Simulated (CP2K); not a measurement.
**CO (carbon monoxide) at GFN1-xTB**

What is the vertical ionisation energy of CO (carbon monoxide) at GFN1-xTB? 

Program for the calculation: CP2K 2026.2.

8 further runs of the same task are left out: 8 that didn't finish.

**What was measured.**

From NIST CCCBDB, for the gas: vertical ionisation energy 14.01 eV.

The results are compared with them further down.

## 1. The molecule

CO: 2 atoms, total charge 0, spin state singlet. SMILES: `[C-]#[O+]`. Geometry: relaxed at PBE0-D4/def2-TZVP.

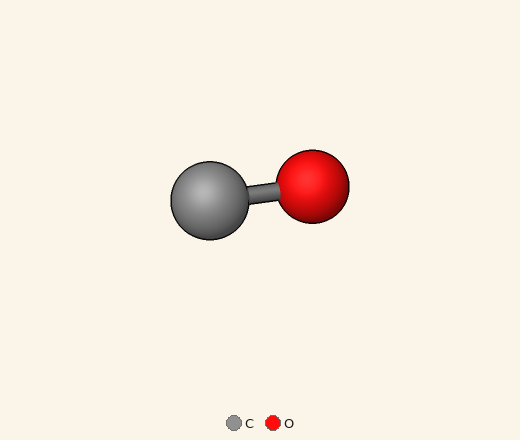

The structure, seen from a chosen angle (carbon grey, oxygen red).

## 2. A single-point energy at GFN1-xTB

The input, mol.inp:

```
&GLOBAL
 PROJECT_NAME mol
 RUN_TYPE ENERGY
 PRINT_LEVEL MEDIUM
&END GLOBAL
&FORCE_EVAL
 METHOD QS
 &DFT
  &QS
   METHOD XTB
   EPS_DEFAULT 1.0E-10
   &XTB
    GFN_TYPE 1
    CHECK_ATOMIC_CHARGES F
   &END XTB
  &END QS
  &POISSON
   PERIODIC NONE
   POISSON_SOLVER ANALYTIC
  &END POISSON
  &SCF
   SCF_GUESS ATOMIC
   EPS_SCF 1.0E-07
   MAX_SCF 80
   ADDED_MOS 8
   &DIAGONALIZATION
    ALGORITHM STANDARD
   &END DIAGONALIZATION
   &MIXING
    METHOD BROYDEN_MIXING
    ALPHA 0.4
    NBUFFER 8
   &END MIXING
   &SMEAR ON
    METHOD FERMI_DIRAC
    ELECTRONIC_TEMPERATURE [K] 300
   &END SMEAR
  &END SCF
  &PRINT
   &MOMENTS
    PERIODIC F
    REFERENCE COM
    MAX_MOMENT 1
   &END MOMENTS
   &MO ON
    ENERGIES T
    OCCUPATION_NUMBERS T
    NDIGITS 6
    &EACH
     QS_SCF 0
    &END EACH
    ADD_LAST NUMERIC
   &END MO
   &HIRSHFELD OFF
   &END HIRSHFELD
  &END PRINT
 &END DFT
 &SUBSYS
  &CELL
   ABC 11 10.3 10.5
   PERIODIC NONE
  &END CELL
  &COORD
   UNIT bohr
   C      0.9068796    -0.2930965     0.4671403
   O     -0.9068796     0.2930965    -0.4671403
  &END COORD
  &TOPOLOGY
   &CENTER_COORDINATES
   &END CENTER_COORDINATES
  &END TOPOLOGY
 &END SUBSYS
&END FORCE_EVAL
```

Command:

```console
$ OMP_NUM_THREADS=1 cp2k.psmp -i mol.inp -o mol.out
```

Log:

```text
CP2K| version string:                                       CP2K version 2026.2
[...]
 GLOBAL| Method name                                                        CP2K
[...]
 GLOBAL| Run type                                                         ENERGY
[...]
 *** WARNING in qs_environment.F:2210 :: More added MOs requested than     ***
 *** available. The full set of unoccupied MOs will be used. Use           ***
 *** 'ADDED_MOS -1' to always use all available MOs and to get rid of this ***
[...]
                             - Atoms:                                          2
[...]
                             - Spherical basis functions:                      8
[...]
 Number of electrons:                                                         10
[...]
     1 NoMix/Diag. 0.40E+00    0.0     1.01008255        -6.6330997031 -6.63E+00
[...]
    11 Broy./Diag. 0.40E+00    0.0     0.00000003        -6.7338801412 -1.17E-06
  *** SCF run converged in    11 steps ***
[...]
  Fermi energy:                                                -0.30754083522817
[...]
 TB_DIPOLE| Moment [Debye]          1.30631790      -0.42219188       0.67289388
 TB_DIPOLE| Derivative [a.u.]       0.00000000       0.00000000       0.00000000
[...]
 ENERGY| Total FORCE_EVAL ( QS ) energy [hartree]             -6.733880141197210
[...]
```

Run time: 1.2 s. Hardware: 1 thread of Intel Xeon Platinum 8259CL at 2.50GHz (Skylake/Cascade Lake), shared host; peak memory 0.19 GiB.

## 3. The doublet cation at the same level

The input, gas.inp:

```
&GLOBAL
  PROJECT gas
  RUN_TYPE ENERGY
  PRINT_LEVEL MEDIUM
&END GLOBAL

&FORCE_EVAL
  METHOD QS
  &DFT
    CHARGE 1
    MULTIPLICITY 2
    UKS T
    &QS
      METHOD XTB
      EPS_DEFAULT 1.0E-10
      &XTB
        GFN_TYPE 1
        CHECK_ATOMIC_CHARGES F
      &END XTB
    &END QS
    &POISSON
      PERIODIC NONE
      POISSON_SOLVER ANALYTIC
    &END POISSON
    &SCF
      SCF_GUESS ATOMIC
      EPS_SCF 1.0E-07
      MAX_SCF 80
      ADDED_MOS 8
      &DIAGONALIZATION
        ALGORITHM STANDARD
      &END DIAGONALIZATION
      &MIXING
        METHOD BROYDEN_MIXING
        ALPHA 0.4
        NBUFFER 8
      &END MIXING
      &SMEAR ON
        METHOD FERMI_DIRAC
        ELECTRONIC_TEMPERATURE [K] 300
        FIXED_MAGNETIC_MOMENT 1.0
      &END SMEAR
    &END SCF
    &PRINT
      &MOMENTS
        PERIODIC F
        REFERENCE COM
        MAX_MOMENT 1
      &END MOMENTS
      &MO ON
        ENERGIES T
        OCCUPATION_NUMBERS T
        NDIGITS 6
        &EACH
          QS_SCF 0
        &END EACH
        ADD_LAST NUMERIC
      &END MO
      &HIRSHFELD OFF
      &END HIRSHFELD
    &END PRINT
  &END DFT
  &SUBSYS
    &CELL
      ABC [angstrom] 11 10.3 10.5
      PERIODIC NONE
    &END CELL
    &COORD
      UNIT bohr
      C      0.9068796    -0.2930965     0.4671403
      O     -0.9068796     0.2930965    -0.4671403
    &END COORD
    &TOPOLOGY
      &CENTER_COORDINATES
      &END CENTER_COORDINATES
    &END TOPOLOGY
  &END SUBSYS
&END FORCE_EVAL
```

Command:

```console
$ OMP_NUM_THREADS=1 cp2k.psmp gas.inp > gas.out
```

Log:

```text
CP2K| version string:                                       CP2K version 2026.2
[...]
 GLOBAL| Method name                                                        CP2K
[...]
 GLOBAL| Run type                                                         ENERGY
[...]
 *** WARNING in qs_environment.F:2191 :: More ADDED_MOs requested for beta ***
 *** spin than available.                                                  ***
 *** WARNING in qs_environment.F:2210 :: More added MOs requested than     ***
 *** available. The full set of unoccupied MOs will be used. Use           ***
 *** 'ADDED_MOS -1' to always use all available MOs and to get rid of this ***
[...]
                             - Atoms:                                          2
[...]
                             - Spherical basis functions:                      8
[...]
 Number of electrons:                                                          5
[...]
     1 NoMix/Diag. 0.40E+00    0.0     0.79565429        -5.7027217005 -5.70E+00
[...]
    17 Broy./Diag. 0.40E+00    0.0     0.00000003        -6.0211205283  2.38E-06
  *** SCF run converged in    17 steps ***
[...]
  Fermi energy:                                                -0.89157319419097
[...]
 TB_DIPOLE| Moment [Debye]          2.08997779      -0.67546472       1.07656281
 TB_DIPOLE| Derivative [a.u.]       0.00000000       0.00000000       0.00000000
[...]
 ENERGY| Total FORCE_EVAL ( QS ) energy [hartree]             -6.021120528253863
[...]
```

Run time: 1.4 s. Hardware: 1 thread of Intel Xeon Platinum 8259CL at 2.50GHz (Skylake/Cascade Lake), shared host; peak memory 0.19 GiB.

## 4. Outcome

At GFN1-xTB:

```
                                             quantity         value
                             singlet CO: total energy   -6.73388 Eh
singlet CO: dipole moment (from atomic charges alone)        1.53 D
                              singlet CO: HOMO energy     -12.81 eV
                              singlet CO: LUMO energy      -7.44 eV
                            singlet CO: HOMO–LUMO gap       5.37 eV
                        singlet CO: dispersion energy  -0.39 kJ/mol
                         doublet cation: total energy   -6.02112 Eh
   doublet cation: HOMO energy (highest over α and β)     -26.15 eV
    doublet cation: LUMO energy (lowest over α and β)     -26.15 eV
                    doublet cation: dispersion energy  -0.39 kJ/mol
   vertical ionisation energy (to the doublet cation)     19.395 eV
```

The vertical ionisation energy comes to 19.40 eV (447 kcal/mol). The measured vertical value is 14.01 eV (NIST CCCBDB): this level is 5.39 eV (38 %) too high. No empirical shift is applied, and without it xTB methods put this difference several eV too high. The dipole (singlet CO) comes from point charges on the atoms alone, without atomic dipoles, so it is partial.
